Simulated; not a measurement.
# Sn (P-1) in the unnamed code: convergence with wavefunction cutoff

Aim: find how far wavefunction cutoff must go before the results for Sn settle, at r2SCAN. This setting moves, with any that are tied to it; all else stays.

Everything below comes from runs of the unnamed code. Logs are shortened: lines on timing, memory, paths and dates and some standing lists are left out, and cuts for length are marked.

## (1) The structure

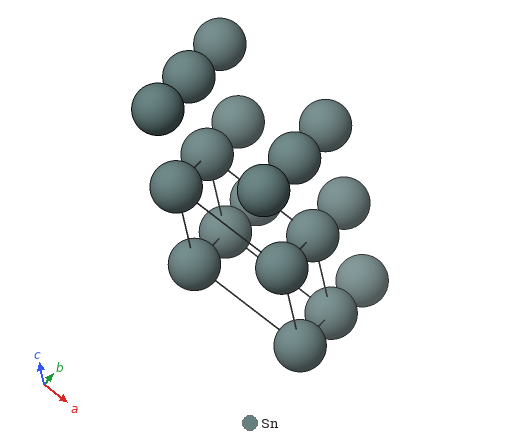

The structure, seen slightly off an axis (tin teal).

This isn't the form of Sn at room conditions, which is tetragonal (white tin).

## (2) With wavefunction cutoff 400 eV

Contents of input.yaml:

```yaml
crystal:
  lattice:
    - [-1.66131634, 1.72930595, 3.21890846]
    - [1.63551276, -1.26715511, 2.95268532]
    - [1.60334079, 1.20917956, -2.9667635]
  atoms:
    - { symbol: Sn, position: [0.0, 0.0, 0.0] }
hamiltonian:
  xc: r2scan
  pseudopotentials: { kind: paw, source: jth }
kpoints:
  mp_grid: { grid: [7, 7, 9] }
scf:
  occupations: { method: methfessel_paxton, width: 0.1 }
output:
  forces: true
  stress: true
  eigenvalues: true
basis:
  ecutwfc: "400 eV"
```

Potentials or basis: JTH PAW.

The run is started by

```
> dft run input.yaml --threads 2 --pin off --max-ram 5632MiB --backend cpu --events-out ev --progress --plain --runs-dir out
```

It took 4.1 s on 2 threads of Arm Neoverse V1, shared host; peak memory 0.37 GiB.

Results:

- Free energy: -6028.5376 eV
- Pressure: -0.9 GPa
- Band gap on the k mesh: none (metal or under the smearing width)

## (3) With wavefunction cutoff 500 eV

Edit input.yaml of step 2 so:

```diff
@@ -19,2 +19,2 @@
 basis:
-  ecutwfc: "400 eV"
+  ecutwfc: "500 eV"
```

Potentials or basis: JTH PAW.

The run is started by

```
> dft run input.yaml --threads 2 --pin off --max-ram 5632MiB --backend cpu --events-out ev --progress --plain --runs-dir out
```

Wall time 5.7 s (2 threads of Arm Neoverse V1, shared host); peak memory 0.42 GiB.

What came out:

```yaml
Free_energy: -6028.5758 eV
Pressure: -0.9 GPa
Band_gap_on_the_k_mesh: none (metal or under the smearing width)
```

## (4) With wavefunction cutoff 600 eV

Edit input.yaml of step 3 so:

```diff
@@ -19,2 +19,2 @@
 basis:
-  ecutwfc: "500 eV"
+  ecutwfc: "600 eV"
```

The run is started by

```
> dft run input.yaml --threads 2 --pin off --max-ram 5632MiB --backend cpu --events-out ev --progress --plain --runs-dir out
```

Run time: 7.6 s. Hardware: 2 threads of Arm Neoverse V1, shared host; peak memory 0.51 GiB.

Results:

```yaml
Free_energy: -6028.5878 eV
Pressure: -0.9 GPa
Band_gap_on_the_k_mesh: none (metal or under the smearing width)
```

## (5) With wavefunction cutoff 700 eV

Edit input.yaml of step 4 so:

```diff
@@ -19,2 +19,2 @@
 basis:
-  ecutwfc: "600 eV"
+  ecutwfc: "700 eV"
```

The run is started by

```
> dft run input.yaml --threads 2 --pin off --max-ram 5632MiB --backend cpu --events-out ev --progress --plain --runs-dir out
```

Run time: 10 s. Hardware: 2 threads of Arm Neoverse V1, shared host; peak memory 0.55 GiB.

Results:

```
Free energy            : -6028.5955 eV
Pressure               : -0.9 GPa
Band gap on the k mesh : none (metal or under the smearing width)
```

## (6) With wavefunction cutoff 850 eV

Edit input.yaml of step 5 so:

```diff
@@ -19,2 +19,2 @@
 basis:
-  ecutwfc: "700 eV"
+  ecutwfc: "850 eV"
```

Potentials or basis: JTH PAW.

The run is started by

```
> dft run input.yaml --threads 2 --pin off --max-ram 5632MiB --backend cpu --events-out ev --progress --plain --runs-dir out
```

Wall time 12 s (2 threads of Arm Neoverse V1, shared host); peak memory 0.66 GiB.

Results (log left out):

- Free energy: -6028.6096 eV
- Pressure: -0.9 GPa
- Band gap on the k mesh: none (metal or under the smearing width)

## (7) With wavefunction cutoff 1000 eV

Edit input.yaml of step 6 so:

```diff
@@ -19,2 +19,2 @@
 basis:
-  ecutwfc: "850 eV"
+  ecutwfc: "1000 eV"
```

The run is started by

```
> dft run input.yaml --threads 2 --pin off --max-ram 5632MiB --backend cpu --events-out ev --progress --plain --runs-dir out
```

It took 12 s on 2 threads of Arm Neoverse V1, shared host; peak memory 0.81 GiB.

The run converged. Its results:

```yaml
Free_energy: -6028.6120 eV
Pressure: -0.9 GPa
Band_gap_on_the_k_mesh: none (metal or under the smearing width)
```

## (8) With wavefunction cutoff 1200 eV

Edit input.yaml of step 7 so:

```diff
@@ -19,2 +19,2 @@
 basis:
-  ecutwfc: "1000 eV"
+  ecutwfc: "1200 eV"
```

The run is started by

```
> dft run input.yaml --threads 2 --pin off --max-ram 5632MiB --backend cpu --events-out ev --progress --plain --runs-dir out
```

Run time: 18 s. Hardware: 2 threads of Arm Neoverse V1, shared host; peak memory 0.93 GiB.

It converged, with:

```yaml
Free_energy: -6028.6208 eV
Pressure: -0.9 GPa
Band_gap_on_the_k_mesh: none (metal or under the smearing width)
```

## (9) With wavefunction cutoff 1400 eV

Edit input.yaml of step 8 so:

```diff
@@ -19,2 +19,2 @@
 basis:
-  ecutwfc: "1200 eV"
+  ecutwfc: "1400 eV"
```

Potentials or basis: JTH PAW.

The run is started by

```
> dft run input.yaml --threads 2 --pin off --max-ram 5632MiB --backend cpu --events-out ev --progress --plain --runs-dir out
```

It took 20 s on 2 threads of Arm Neoverse V1, shared host; peak memory 1 GiB.

It converged, with:

```yaml
Free_energy: -6028.6253 eV
Pressure: -0.9 GPa
Band_gap_on_the_k_mesh: none (metal or under the smearing width)
```

## (10) With wavefunction cutoff 1700 eV

Edit input.yaml of step 9 so:

```diff
@@ -19,2 +19,2 @@
 basis:
-  ecutwfc: "1400 eV"
+  ecutwfc: "1700 eV"
```

Potentials or basis: JTH PAW.

The run is started by

```
> dft run input.yaml --threads 2 --pin off --max-ram 5632MiB --backend cpu --events-out ev --progress --plain --runs-dir out
```

What it wrote:

```text
Warning: basis.ecutwfc = 1700 eV is below the records' recommended 6600 eV, and the density's cutoff is lower with it unless basis.ecutrho_ratio is high enough to keep the records' density cutoff: compare with a run at a higher cutoff
Warning: the checks of this Sn dataset prove no rule for summing its radial tables, as where they were carried onto another mesh than they were made on, and Gregory's rule is taken, under which a leading mesh point left out moves its sums only by what lay on the interval it spanned. That does not make them correct, and they differ from Quantum ESPRESSO's on this file; a re-export a fraction of a mesh step off can move them. hamiltonian.pseudopotentials.radial_quadrature: simpson_from_first_knot sums it by `pw.x`'s rule; on a PAW file no value gives `pw.x`'s numbers. What more to know: hamiltonian.pseudopotentials.radial_quadrature, in the input reference
Warning: RAYON_NUM_THREADS=2 ignored (pool sized by the plan → 2); use --threads N
Engine: dft, aarch64-unknown-linux-gnu
Pseudopotentials: kind: paw
Pseudopotential: Sn, paw, valence charge 14, recommended cutoff 6600 eV (normal), Sn.paw
Functional definition: r2SCAN
  parameter k0 = 0.174
  parameter k1 = 0.065
  parameter a1 = 4.9479
  exchange = r2scan_x(k0 = k0, k1 = k1, a1 = a1)
  correlation = r2scan_c
Crystal: 1 atoms, lattice volume = 29.169 Å³
Basis set: ecut = 1700 eV, 4645 PW (Γ), exchange–correlation on 216×200×200 points (64 copies of the dense FFT grid, shifted against one another)
Bands: 11, of which v1, the nominal top of the filled ones, is band 7 counted from 1 (6 counted from 0)
Symmetry: 2 space group operations
Space group: P-1 (ITA 2), of the structure as read, at distance tolerance 3.1e-5 Å
k-points: 221 of 441
Non-local potential: Sn, projectors of the file, l = 0: 2, l = 1: 2, l = 2: 2
PAW form: soft (Blöchl's): semilocal exchange-correlation on the pseudo side does not see the compensation charge
PAW frozen core: Sn, regenerated for the run's functional (the file was generated under x = pbe(κ = 0.804, μ = 0.2195149727645171), c = pbe(β = 0.06672455060314922))
PAW one-centre angular grid: Sn, 590 points (default); XC on 160 Gauss nodes
Initial density: superposition of atomic densities (chi_scale 0.1, normalization cell)
Initial wavefunctions: pseudopotential atomic-orbital guess
Functional: x = r2scan, c = r2scan; τ floored in thin density (d = 2e-4 eV/Å³)
iter 1 solved again at ethr=3.72e-4 eV; its pass at ethr=3.10e-3 eV (dr2=5.21e-2 eV) is discarded
SCF iter   1: F=—  HF=-6028.639222 eV  |F-HF|=—  |Δ(HF+E_count)|=         —  Δρ=1.33e-2  dr2=5.27e-2  dr2_τ=1.94e-3  ethr=3.72e-4  ⟨swp⟩=1.0  Hψ=22904  notcnv=0
preconditioner: auto → none  [metal: Δε(μ)=0.016 eV  Ē_g=23.839 eV  σ=0.100 eV  W_gap=0.14  n_scr=8 (ndim 8)  ℏωp=25.7 eV  f_vac=0.000  D(μ)=0.66/eV (n_scr^D=0)  sad-step TF]
SCF iter   2: F=—  HF=-6028.651698 eV  |F-HF|=—  |Δ(HF+E_count)|=   1.25e-2  S|Δr|=    0.00e0  Δρ=9.51e-3  dr2=2.52e-2  dr2_τ=4.43e-4  ethr=3.72e-4  ⟨swp⟩=2.0  Hψ=3288  notcnv=0
SCF iter   3: F=—  HF=-6028.656150 eV  |F-HF|=—  |Δ(HF+E_count)|=   4.45e-3  S|Δr|=    0.00e0  Δρ=1.48e-3  dr2=8.43e-4  dr2_τ=2.46e-5  ethr=1.80e-4  ⟨swp⟩=2.8  Hψ=4444  notcnv=0
SCF iter   4: F=—  HF=-6028.656299 eV  |F-HF|=—  |Δ(HF+E_count)|=   1.48e-4  S|Δr|=    0.00e0  Δρ=4.20e-4  dr2=3.49e-5  dr2_τ=2.49e-6  ethr=6.02e-6  ⟨swp⟩=2.0  Hψ=3807  notcnv=0
SCF iter   5: F=—  HF=-6028.656352 eV  |F-HF|=—  |Δ(HF+E_count)|=   5.39e-5  S|Δr|=    0.00e0  Δρ=9.23e-5  dr2=2.23e-6  dr2_τ=1.16e-7  ethr=2.49e-7  ⟨swp⟩=2.6  Hψ=3991  notcnv=0
SCF iter   6: F=-6028.656353 eV  HF=-6028.656353 eV  |F-HF|=1.02e-7  |Δ(HF+E_count)|=   8.90e-7  S|Δr|=    0.00e0  Δρ=1.92e-5  dr2=9.52e-8  dr2_τ=2.32e-9  ethr=7.14e-10  ⟨swp⟩=4.5  Hψ=15447  notcnv=0
SCF 1 converged in 6 iterations: F = -6028.656353 eV  dr2 = 9.52e-8
SCF converged after 6 iterations
Stability not checked: this state was not tested for a lower state beside it, because cold or Methfessel-Paxton smearing, or corrected tetrahedra, fill the levels in a way that the test cannot read (fill_not_monotonic; see scf.lower_state_search)
Free energy (F): -6028.656353 eV
Harris-Foulkes:  -6028.656353 eV  (|F-HF|=1.02e-7)
Internal energy: -6028.656012 eV  (E = F + TS)
E sigma→0 (E₀):  -6028.656268 eV
Entropy (-TS):   -0.000342 eV (-0.342 meV/atom)
Fermi energy:    9.377739 eV
--- Per-component energies (eV) ---
  E_band       = -110.825704
  E_kinetic    = 317.403025
  E_local      = -1825.193262  (includes V_loc(G=0)·N_el)
  E_nonlocal   = 770.003053
  E_hartree    = 682.076935
  E_xc         = -175.245117
  E_vxc        = -134.708752  (∫ρ·V_xc dr)
  E_paw        = -4486.337178  (= ΣΔE_a)
  E_vpaw       = -613.319790  (= ΣTr[D̂ρ^β])
  E_aug_tail   = -0.000060  (compensation charges beyond the density's cutoff)
  E_vtau       = 10.837313  (kinetic-family band-sum trace: ∫τ·v_τ [+ j·A + Jᵃ·Aᵃ] dr)
  E_ewald      = -1312.107986
  E_core_change = 0.744577  (= ΣΔE_core)
  E_smearing   = -0.000342  (= −TS)
  E_closure    = 0.000000  (closes the sum)
  Σ components = -6028.656353   (vs F -6028.656353, Δ=0.00e0)
--- Forces (eV/Å), atoms counted from 1 ---
  atom   1  Sn     0.00000000     0.00000000     0.00000000
  max |Σ_I F_I| component: 0.00e0 eV/Å
--- Stress (GPa, compression-positive) ---
       -3.003760      -0.653711       0.425456
       -0.653711       3.896863       2.955696
        0.425457       2.955695      -3.574920
  P = ⅓ Tr σ = -0.8939 GPa (-8.939 kbar)
--- Band table (eV; the first three rows and the last of 221) ---
  k-point 0: bands = ["-13.2201", "-13.0274", "-12.9324", "-12.8566", "-12.7748", "-1.9539", "14.1371", "15.8131", "17.9442", "18.7751", "20.2385"]
  k-point 1: bands = ["-13.1580", "-13.0052", "-12.9351", "-12.8762", "-12.8003", "-1.5101", "13.8643", "14.3327", "15.8590", "18.7836", "19.4161"]
  k-point 2: bands = ["-13.0078", "-12.9497", "-12.9427", "-12.9132", "-12.8692", "-0.1770", "11.6480", "13.1063", "13.8866", "17.9620", "19.2593"]
  k-point 220: bands = ["-12.9785", "-12.9414", "-12.9350", "-12.9301", "-12.8346", "0.9643", "9.5512", "12.2499", "14.4049", "18.2099", "18.3137"]
```

It took 27 s on 2 threads of Arm Neoverse V1, shared host; peak memory 1.2 GiB.

What came out:

* Free energy: -6028.6564 eV
* Pressure: -0.9 GPa
* Band gap on the k mesh: none (metal or under the smearing width)

## (11) Summary

| wavefunction cutoff | energy less the tightest run, at zero smearing (meV/atom) | SCF cycles | CPU time (s) | peak memory (GiB) |
| --- | --- | --- | --- | --- |
| 400 eV | 118.79 | 6 | 8.1 | 0.37 |
| 500 eV | 80.53 | 6 | 11 | 0.42 |
| 600 eV | 68.54 | 6 | 15 | 0.51 |
| 700 eV | 60.86 | 6 | 20 | 0.55 |
| 850 eV | 46.75 | 6 | 25 | 0.66 |
| 1000 eV | 44.35 | 6 | 23 | 0.81 |
| 1200 eV | 35.51 | 6 | 36 | 0.93 |
| 1400 eV | 31.02 | 6 | 40 | 1 |
| 1700 eV | 0.00 | 6 | 54 | 1.2 |

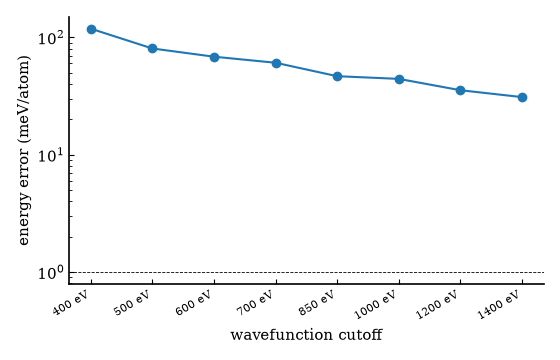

Size of the energy error against the tightest run, which is left out; errors under 0.01 meV/atom are drawn at 0.01, and the dashed line marks 1 meV/atom.

Not settled before the last step: the energy (to 1 meV/atom). The tightest run that finished is the yardstick and may itself not be fully converged.

Caveats: the cutoff lies under the one recommended for these potentials.
